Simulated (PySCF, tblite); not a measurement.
# C₂H₄O: changes of charge

What do calculations give for the changes of charge of C₂H₄O (`CC=O`)?

Computed with tblite 0.8.0 and PySCF 2.14.0 and routines of our own; the level stands in each step. Atoms count from 0.

**What was measured.**

Acetaldehyde has been measured as a gas and as a molecule held in cold ices. Rotational constants have been determined for the doubly deuterated species CHD₂CHO in its ground vibrational state, by millimetre and submillimetre spectroscopy of low-pressure gas at room temperature. For the Out configuration, of $C_1$ symmetry, $A = 45141.6390(39)$, $B = 9176.20044(90)$ and $C = 8187.14615(81)$ MHz; for the higher-energy In configuration, of $C_s$ symmetry, $A = 47940.4115(57)$, $B = 8778.6906(14)$ and $C = 8175.0645(13)$ MHz [1].

In the singly deuterated species CH₂DCHO, the Out configuration lies above the In configuration by $15.55866(4)$ cm$^{-1}$, a value quoted from earlier work [1]. This is purely a difference in zero-point energy: a static calculation gives the two configurations the same energy.

The infrared bands come from ices, so the surroundings may shift them from their gas-phase positions. The C=O stretch lies at $1732.2$ cm$^{-1}$ in CO ice at 15 K [2], and at $1728$ cm$^{-1}$ for acetaldehyde formed in ultraviolet-irradiated CO:CH₄ ice, where a contribution from formaldehyde was assumed to be absent because none was seen on desorption [4]. In CH₃CH¹⁸O, formed in a reactive ice at 10 K, it lies at $1677$ cm$^{-1}$ [3], mainly because of the heavier oxygen.

The band of the symmetric CH₃ deformation mixed with CH wagging is at $1349.4$ cm$^{-1}$ in CO ice at 15 K [2]. In CH₃CH¹⁸O the CH₃ deformation is at $1351$ cm$^{-1}$ and the C–C stretch at $1133$ cm$^{-1}$, both within 1 cm$^{-1}$ of their positions in the main isotopologue [3].

In photoionisation mass spectrometry of the gas formed during CO₂ hydrogenation over activated CuFeO₂, the signal at $m/z = 44$ has an inflection at a photon energy of $10.25$ eV, assigned to acetaldehyde after other species of that mass were excluded [5]. The inflection served to identify the molecule and is not a precise ionisation energy.

Sources

[1] "Millimetre and sub-millimetre spectroscopy of doubly deuterated acetaldehyde (CHD2CHO) and first detection towards IRAS 16293-2422" (2023, arXiv:2301.06315)
[2] "Infrared spectra of complex organic molecules in astronomically relevant ice matrices. I. Acetaldehyde, ethanol, and dimethyl ether" (2017, arXiv:1712.04796)
[3] "Formation of complex molecules in translucent clouds: Acetaldehyde, vinyl alcohol, ketene, and ethanol via nonenergetic processing of C2H2 ice" (2020, arXiv:2002.06971)
[4] "Formation of NH2CHO and CH3CHO upon UV photoprocessing of interstellar ice analogs" (2020, arXiv:2004.01151)
[5] "Ambient-pressure hydrogenation of CO2 into long-chain olefins" (2022, doi:10.1038/s41467-022-29971-5)

Compared below:

“Study of the Synchrotron Photoionization Oxidation of Alpha-Angelica Lactone (AAL) Initiated by O(3P) at 298, 550, and 700 K”, 2021, pmc:8271512 reports, for the gas of C2H4O: ionisation energy 10.18 ± 0.05 eV (adiabatic).

The runs below are set against these values where they give the same quantity.

## 1. The starting structure

7 atoms, charge 0, multiplicity 1; geometry from: start built from the parent or by distance geometry.

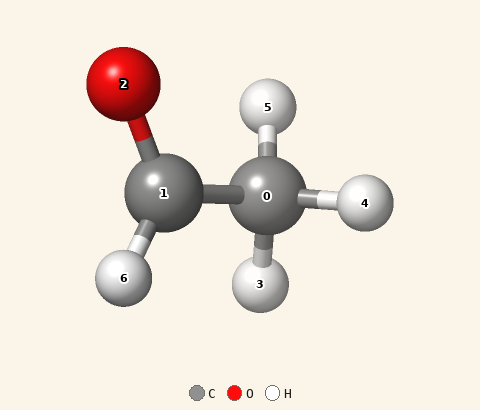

The starting geometry (carbon grey, oxygen red, hydrogen white).

## 2. Relaxing the molecule with GFN2-xTB

The job: settings as JSON, then the geometry in Å.

```
{"job": {"kind": "relax", "xc": "GFN2-xTB", "basis": "xTB"}, "charge": 0, "multiplicity": 1}
C     -0.591400    -0.034900    -0.175000
C      0.804500     0.109500     0.184200
O      1.501700    -0.950300     0.191900
H     -0.962200     0.908700    -0.704200
H     -1.271400    -0.139700     0.748800
H     -0.727200    -0.944200    -0.773900
H      1.252700     1.060800     0.474000
```

Started as:

```console
$ OMP_NUM_THREADS=1 python redox_run.py task.json out
```

The driver reads the jobs from task.json and runs them one after another.

The log of the run:

```text
step      E/eV     max force
  0    -281.43372    5.216
  1    -281.57401    5.838
  2    -281.74281    1.066
  3    -281.76043    0.428
  4    -281.77634    0.495
  5    -281.78313    0.444
  6    -281.79146    0.263
  7    -281.79628    0.214
  8    -281.80058    0.223
  9    -281.80295    0.201
 10    -281.80480    0.108
 11    -281.80593    0.110
 12    -281.80648    0.060
 13    -281.80674    0.051
 14    -281.80695    0.045
 15    -281.80716    0.059
 16    -281.80737    0.047
 17    -281.80759    0.056
 18    -281.80792    0.070
 19    -281.80851    0.112
 20    -281.80955    0.172
 21    -281.81125    0.199
 22    -281.81362    0.185
 23    -281.81615    0.186
 24    -281.81777    0.157
 25    -281.81881    0.178
 26    -281.81908    0.205
 27    -281.81973    0.078
 28    -281.81997    0.051
 29    -281.82024    0.029
 30    -281.82030    0.019
 31    -281.82032    0.013
 32    -281.82033    0.010
```

Step by step:

| step | energy from step 0 (eV) | largest force (eV/Å) |
| --- | --- | --- |
| 0 | 0.0000 | 5.2164 |
| 1 | -0.1403 | 5.8377 |
| 2 | -0.3091 | 1.0656 |
| 3 | -0.3267 | 0.4275 |
| 4 | -0.3426 | 0.4953 |
| 5 | -0.3494 | 0.4436 |
| 6 | -0.3577 | 0.2628 |
| 7 | -0.3626 | 0.2144 |
| 8 | -0.3669 | 0.2228 |
| 9 | -0.3692 | 0.2011 |
| 10 | -0.3711 | 0.1077 |
| 11 | -0.3722 | 0.1098 |
| 12 | -0.3728 | 0.0603 |
| 13 | -0.3730 | 0.0507 |
| 14 | -0.3732 | 0.0454 |
| 15 | -0.3734 | 0.0590 |
| 16 | -0.3736 | 0.0471 |
| 17 | -0.3739 | 0.0555 |
| 18 | -0.3742 | 0.0698 |
| 19 | -0.3748 | 0.1117 |
| 20 | -0.3758 | 0.1724 |
| 21 | -0.3775 | 0.1989 |
| 22 | -0.3799 | 0.1852 |
| 23 | -0.3824 | 0.1859 |
| 24 | -0.3841 | 0.1571 |
| 25 | -0.3851 | 0.1780 |
| 26 | -0.3854 | 0.2052 |
| 27 | -0.3860 | 0.0782 |
| 28 | -0.3863 | 0.0508 |
| 29 | -0.3865 | 0.0294 |
| 30 | -0.3866 | 0.0193 |
| 31 | -0.3866 | 0.0134 |
| 32 | -0.3866 | 0.0096 |

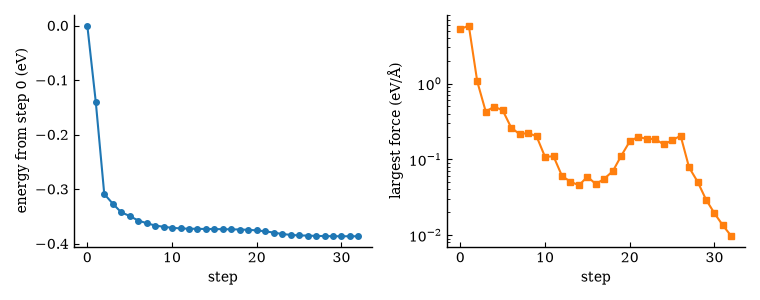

Energy and largest force along the relaxation.

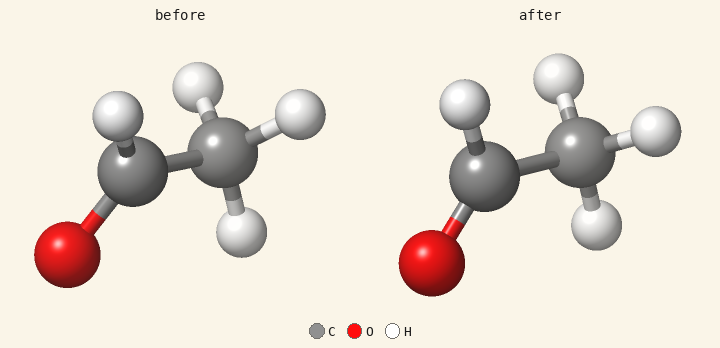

The geometry before (left) and after (right).

Close pairs (by a distance rule), those that changed most:

```csv
bond,before (Å),after (Å),change (Å)
C1–O2,1.269,1.197,-0.071
C0–H4,1.152,1.089,-0.063
C0–H3,1.144,1.089,-0.055
C0–C1,1.449,1.495,+0.047
C1–H6,1.091,1.109,+0.018
C0–H5,1.097,1.087,-0.011
```

The next job starts from the end point, and lists it.

## 3. Infrared spectrum with GFN2-xTB

The job: settings as JSON, then the geometry in Å.

```
{"job": {"kind": "ir", "xc": "GFN2-xTB", "basis": "xTB"}, "charge": 0, "multiplicity": 1}
C     -0.621856    -0.039790    -0.174923
C      0.824632     0.026582     0.198207
O      1.638373    -0.827785    -0.006162
H     -0.862037     0.795104    -0.830874
H     -1.227336     0.063629     0.723818
H     -0.850653    -0.979724    -0.669971
H      1.105544     0.971794     0.705750
```

The log of the run:

```text
mode    cm-1     km/mol
  1     145.6      0.04
  2     501.4     11.64
  3     768.4      2.91
  4     947.3     15.62
  5    1045.7     16.55
  6    1107.5     60.25
  7    1355.5     12.38
  8    1389.7     46.10
  9    1446.8     16.50
 10    1447.7     11.23
 11    1800.3    301.21
 12    2751.3    142.68
 13    3019.4      6.57
 14    3027.7      3.01
 15    3058.9     14.22
ZPE 142.434  H(298)-E 155.219  G(298)-E 76.875 kJ/mol  S 262.77 J/(mol K)
```

Which atoms move in the most intense modes:

```
cm⁻¹  km/mol                               atoms
 947    15.6  C0 35 %, H3 17 %, H4 17 %, C1 11 %
1046    16.6  C1 31 %, H6 22 %, H4 14 %, H3 14 %
1108    60.2           C1 36 %, H5 33 %, C0 23 %
1390    46.1                             H6 66 %
1447    16.5           H3 42 %, H4 30 %, H5 20 %
1800   301.2                    C1 60 %, O2 38 %
2751   142.7                             H6 94 %
3059    14.2                             H5 90 %
```

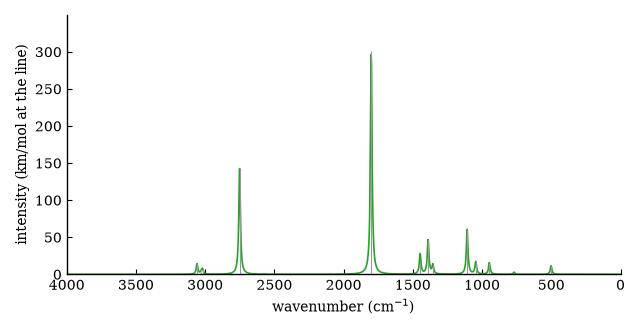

The infrared spectrum from these modes, unscaled. Lines are broadened to a width of 14 cm⁻¹ (Lorentzian).

## 4. Optimising the geometry at PBE0-D3(BJ)/def2-SVP

The job, as its differences from that of step 3:

```diff
@@ -1,2 +1,2 @@
-{"job": {"kind": "ir", "xc": "GFN2-xTB", "basis": "xTB"}, "charge": 0, "multiplicity": 1}
+{"job": {"xc": "PBE0", "basis": "def2-SVP", "d3": "d3bj", "grid": 1, "kind": "geom"}, "charge": 0, "multiplicity": 1}
 C     -0.621856    -0.039790    -0.174923
```

The log of the run:

```text
step   0  E = -153.53910793  max force = 0.007624
step   1  E = -153.53965386  max force = 0.002236
step   2  E = -153.53966369  max force = 0.000175
optimisation converged
```

Run time: 5.5 s. Hardware: 1 thread of Intel Xeon Platinum 8488C, shared host.

Step by step:

| step | energy from step 0 (eV) | largest force component (eV/Å) |
| --- | --- | --- |
| 0 | 0.0000 | 0.3920 |
| 1 | -0.0149 | 0.1150 |
| 2 | -0.0151 | 0.0090 |

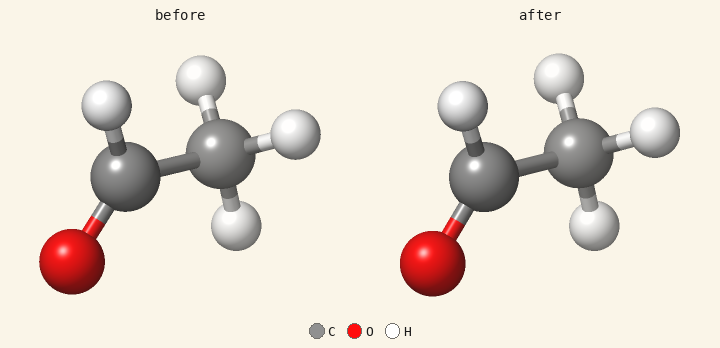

The geometry before (left) and after (right).

Distances of close pairs at the start and the end, largest changes first:

```csv
bond,before (Å),after (Å),change (Å)
C1–H6,1.109,1.124,+0.015
C0–H3,1.089,1.103,+0.014
C0–H4,1.089,1.103,+0.014
C0–H5,1.087,1.098,+0.011
C1–O2,1.197,1.201,+0.004
C0–C1,1.495,1.498,+0.003
```

The end geometry stands in the next job.

```csv
at the end point,value
point group (found at 0.08 Å tolerance),Cs
"rotational constants (GHz, main isotopes)","57.004, 10.195, 9.140"
dipole moment (D),2.66
```

## 5. Harmonic vibrations (C2H4O): PBE0-D3(BJ)/def2-SVP

The job: settings as JSON, then the geometry in Å.

```
{"job": {"xc": "PBE0", "basis": "def2-SVP", "d3": "d3bj", "grid": 2, "kind": "hessian"}, "charge": 0, "multiplicity": 1}
C     -0.623706    -0.039873    -0.166967
C      0.829602     0.026193     0.190976
O      1.633437    -0.835219    -0.042108
H     -0.881972     0.806671    -0.824625
H     -1.237357     0.070876     0.742280
H     -0.853981    -0.990392    -0.666127
H      1.140930     0.971113     0.713037
```

The log of the run:

```text
coarse grid: 5744 points
cycle   1  E = -153.3961209345  dE =  2.826e-01  |g| = 7.389e-01  |ddm| = 2.563e+00
cycle   2  E = -153.0033229524  dE =  3.928e-01  |g| = 1.576e+00  |ddm| = 2.820e+00
cycle   3  E = -153.5091424447  dE = -5.058e-01  |g| = 9.665e-02  |ddm| = 2.184e+00
cycle   4  E = -153.5109925494  dE = -1.850e-03  |g| = 5.136e-02  |ddm| = 1.308e-01
cycle   5  E = -153.5116276725  dE = -6.351e-04  |g| = 6.783e-03  |ddm| = 4.483e-02
cycle   6  E = -153.5116369719  dE = -9.299e-06  |g| = 2.152e-03  |ddm| = 6.761e-03
final grid: 55112 points
cycle   7  E = -153.5396568087  dE =  1.072e-05  |g| = 1.257e-02  |ddm| = 1.717e-02
cycle   8  E = -153.5395640215  dE =  9.279e-05  |g| = 2.511e-02  |ddm| = 3.078e-02
cycle   9  E = -153.5396879212  dE = -1.239e-04  |g| = 1.200e-03  |ddm| = 2.132e-02
cycle  10  E = -153.5396882623  dE = -3.411e-07  |g| = 6.490e-05  |ddm| = 1.043e-03
cycle  11  E = -153.5396882635  dE = -1.171e-09  |g| = 1.376e-05  |ddm| = 9.840e-05
cycle  12  E = -153.5396882636  dE = -5.230e-11  |g| = 2.539e-06  |ddm| = 2.249e-05
converged SCF energy = -153.5396882636

mode    cm-1
  1     162.1
  2     512.5
  3     767.2
  4     902.4
  5    1126.8
  6    1130.6
  7    1353.3
  8    1417.4
  9    1434.4
 10    1441.8
 11    1895.0
 12    2895.6
 13    3052.7
 14    3141.0
 15    3193.6
ZPE 146.103  H(298)-E 158.785  G(298)-E 80.668 kJ/mol  S 262.01 J/(mol K)
```

Run time: 39 s. Hardware: 1 thread of Intel Xeon Platinum 8488C, shared host; peak memory 0.9 GiB.

Zero-point energy 146.10 kJ/mol (xTB gave 142.43).

## 6. Single point (C₂H₄O): PBE0-D3(BJ)/ma-def2-TZVP

Geometry: PBE0-D3(BJ)/def2-SVP.

The job, as its differences from that of step 5:

```diff
@@ -1,2 +1,2 @@
-{"job": {"xc": "PBE0", "basis": "def2-SVP", "d3": "d3bj", "grid": 2, "kind": "hessian"}, "charge": 0, "multiplicity": 1}
+{"job": {"kind": "sp", "xc": "PBE0", "basis": "ma-def2-TZVP", "d3": "d3bj", "grid": 2}, "charge": 0, "multiplicity": 1}
 C     -0.623706    -0.039873    -0.166967
```

The log of the run:

```text
coarse grid: 5744 points
cycle   1  E = -153.6070376536  dE =  2.961e-01  |g| = 7.525e-01  |ddm| = 1.766e+00
cycle   2  E = -153.1858302487  dE =  4.212e-01  |g| = 1.646e+00  |ddm| = 1.854e+00
cycle   3  E = -153.7176057033  dE = -5.318e-01  |g| = 1.108e-01  |ddm| = 1.403e+00
cycle   4  E = -153.7198534704  dE = -2.248e-03  |g| = 5.841e-02  |ddm| = 9.562e-02
cycle   5  E = -153.7206306241  dE = -7.772e-04  |g| = 6.985e-03  |ddm| = 3.419e-02
cycle   6  E = -153.7206403446  dE = -9.721e-06  |g| = 1.902e-03  |ddm| = 5.492e-03
final grid: 55112 points
cycle   7  E = -153.7160355007  dE = -5.628e-06  |g| = 1.232e-02  |ddm| = 3.529e-02
cycle   8  E = -153.7159489226  dE =  8.658e-05  |g| = 2.495e-02  |ddm| = 1.899e-02
cycle   9  E = -153.7160628265  dE = -1.139e-04  |g| = 1.307e-03  |ddm| = 1.381e-02
cycle  10  E = -153.7160631918  dE = -3.653e-07  |g| = 1.547e-04  |ddm| = 8.302e-04
cycle  11  E = -153.7160631976  dE = -5.758e-09  |g| = 2.331e-05  |ddm| = 1.219e-04
converged SCF energy = -153.7160631976
```

Wall time 3.6 s (1 thread of Intel Xeon Platinum 8488C, shared host); peak memory 0.5 GiB.

## 7. Single point (C2H4O+ (doublet)): PBE0-D3(BJ)/ma-def2-TZVP

Geometry: PBE0-D3(BJ)/def2-SVP, that of another charge or spin state.

The job, as its differences from that of step 6:

```diff
@@ -1,2 +1,2 @@
-{"job": {"kind": "sp", "xc": "PBE0", "basis": "ma-def2-TZVP", "d3": "d3bj", "grid": 2}, "charge": 0, "multiplicity": 1}
+{"job": {"kind": "sp", "xc": "PBE0", "basis": "ma-def2-TZVP", "d3": "d3bj", "grid": 2}, "charge": 1, "multiplicity": 2}
 C     -0.623706    -0.039873    -0.166967
```

The log of the run:

```text
final grid: 55112 points
cycle   1  E = -153.1429052608  dE =  1.232e-01  |g| = 7.300e-01  |ddm| = 5.938e-01
cycle   2  E = -152.3985465662  dE =  7.444e-01  |g| = 1.458e+00  |ddm| = 1.138e+00
cycle   3  E = -153.3330063800  dE = -9.345e-01  |g| = 1.500e-01  |ddm| = 9.069e-01
cycle   4  E = -153.3431200715  dE = -1.011e-02  |g| = 6.385e-02  |ddm| = 1.189e-01
cycle   5  E = -153.3452126730  dE = -2.093e-03  |g| = 2.240e-02  |ddm| = 4.194e-02
cycle   6  E = -153.3455004490  dE = -2.878e-04  |g| = 9.514e-03  |ddm| = 1.592e-02
cycle   7  E = -153.3455733237  dE = -7.287e-05  |g| = 3.089e-03  |ddm| = 1.097e-02
cycle   8  E = -153.3455816225  dE = -8.299e-06  |g| = 7.688e-04  |ddm| = 3.625e-03
cycle   9  E = -153.3455823480  dE = -7.255e-07  |g| = 2.871e-04  |ddm| = 9.059e-04
cycle  10  E = -153.3455825530  dE = -2.050e-07  |g| = 9.963e-05  |ddm| = 6.014e-04
cycle  11  E = -153.3455825777  dE = -2.470e-08  |g| = 3.695e-05  |ddm| = 2.195e-04
cycle  12  E = -153.3455825806  dE = -2.838e-09  |g| = 1.420e-05  |ddm| = 8.392e-05
converged SCF energy = -153.3455825806
```

Wall time 7.6 s (1 thread of Intel Xeon Platinum 8488C, shared host); peak memory 0.51 GiB.

## 8. Geometry optimisation with GFN2-xTB

This step treats C₂H₄O+ (doublet), labelled `CC=[O+]` (the label fixes atoms and charge, not where charge and spin sit).

The job: settings as JSON, then the geometry in Å.

```
{"job": {"kind": "relax", "xc": "GFN2-xTB", "basis": "xTB"}, "charge": 1, "multiplicity": 2}
C     -0.607500    -0.046000    -0.172200
C      0.818900     0.034800     0.168000
O      1.650900    -0.842800    -0.038900
H     -0.884500     0.821300    -0.845200
H     -1.240600     0.067000     0.753600
H     -0.865000    -0.992100    -0.674900
H      1.141400     0.976900     0.702000
```

The log of the run:

```text
step      E/eV     max force
  0    -266.57628    4.579
  1    -266.58181    6.798
  2    -266.77224    1.171
  3    -266.78959    0.556
  4    -266.81252    0.666
  5    -266.82191    0.554
  6    -266.82889    0.245
  7    -266.83244    0.202
  8    -266.83486    0.158
  9    -266.83656    0.121
 10    -266.83819    0.120
 11    -266.83917    0.117
 12    -266.83975    0.077
 13    -266.84004    0.050
 14    -266.84026    0.041
 15    -266.84039    0.039
 16    -266.84044    0.028
 17    -266.84047    0.013
 18    -266.84048    0.010
```

Along the way:

```csv
step,energy from step 0 (eV),largest force (eV/Å)
0,0.0000,4.5793
1,-0.0055,6.7976
2,-0.1960,1.1713
3,-0.2133,0.5556
4,-0.2362,0.6656
5,-0.2456,0.5545
6,-0.2526,0.2449
7,-0.2562,0.2024
8,-0.2586,0.1585
9,-0.2603,0.1211
10,-0.2619,0.1203
11,-0.2629,0.1174
12,-0.2635,0.0765
13,-0.2638,0.0502
14,-0.2640,0.0407
15,-0.2641,0.0388
16,-0.2642,0.0284
17,-0.2642,0.0130
18,-0.2642,0.0096
```

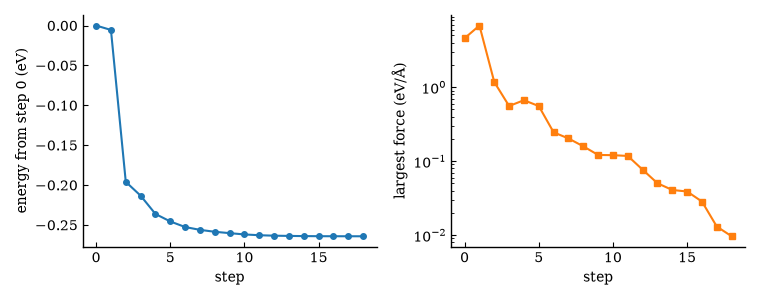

Energy and force, step by step.

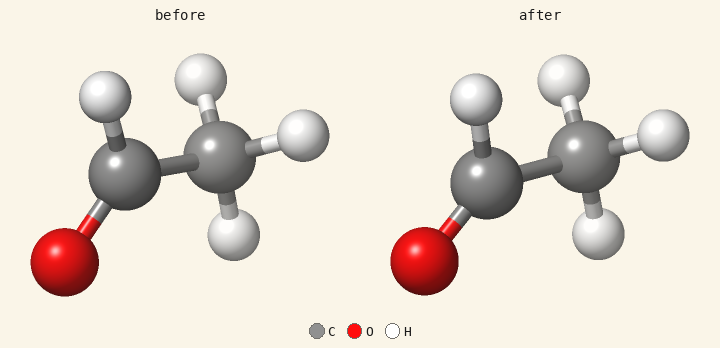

Before and after, at one scale.

Distances of close pairs at the start and the end, largest changes first:

```csv
bond,before (Å),after (Å),change (Å)
C1–O2,1.227,1.166,-0.061
C0–H3,1.132,1.095,-0.037
C0–H4,1.127,1.095,-0.032
C1–H6,1.130,1.149,+0.019
C0–C1,1.469,1.472,+0.003
C0–H5,1.102,1.100,-0.002
```

The end geometry stands in the next job.

## 9. Vibrational analysis with GFN2-xTB

The job: settings as JSON, then the geometry in Å.

```
{"job": {"kind": "ir", "xc": "GFN2-xTB", "basis": "xTB"}, "charge": 1, "multiplicity": 2}
C     -0.614843    -0.024354    -0.165868
C      0.824531    -0.058534     0.139622
O      1.713491    -0.798169    -0.010093
H     -0.858665     0.827579    -0.809881
H     -1.206653     0.094525     0.748205
H     -0.877872    -0.966759    -0.667818
H      1.033630     0.944889     0.658144
```

The log of the run:

```text
mode    cm-1     km/mol
  1      74.4      4.13
  2     459.7     28.33
  3     717.7     49.33
  4     917.1     16.63
  5     945.6     10.28
  6     998.5     20.14
  7    1045.7     78.65
  8    1249.0     78.77
  9    1283.4    154.26
 10    1330.5     36.33
 11    1898.9    234.41
 12    2313.4    111.59
 13    2906.0    132.13
 14    2951.2     62.82
 15    2975.6     64.89
ZPE 131.989  H(298)-E 145.441  G(298)-E 64.245 kJ/mol  S 272.33 J/(mol K)
```

Which atoms move in the most intense modes:

```csv
cm⁻¹,km/mol,atoms
1046,78.7,"H6 76 %, C0 13 %"
1249,78.8,"H5 53 %, H3 20 %, H4 20 %"
1283,154.3,"H3 34 %, H4 34 %, H5 17 %, C0 14 %"
1899,234.4,"C1 57 %, O2 41 %"
2313,111.6,H6 95 %
2906,132.1,H5 93 %
2951,62.8,"H3 46 %, H4 45 %"
2976,64.9,"H4 48 %, H3 46 %"
```

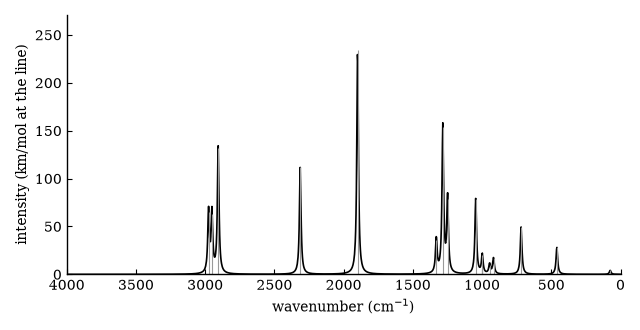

The infrared spectrum from these modes, unscaled. Lines are broadened to a width of 14 cm⁻¹ (Lorentzian).

(Part 1 of 3 ends here.)
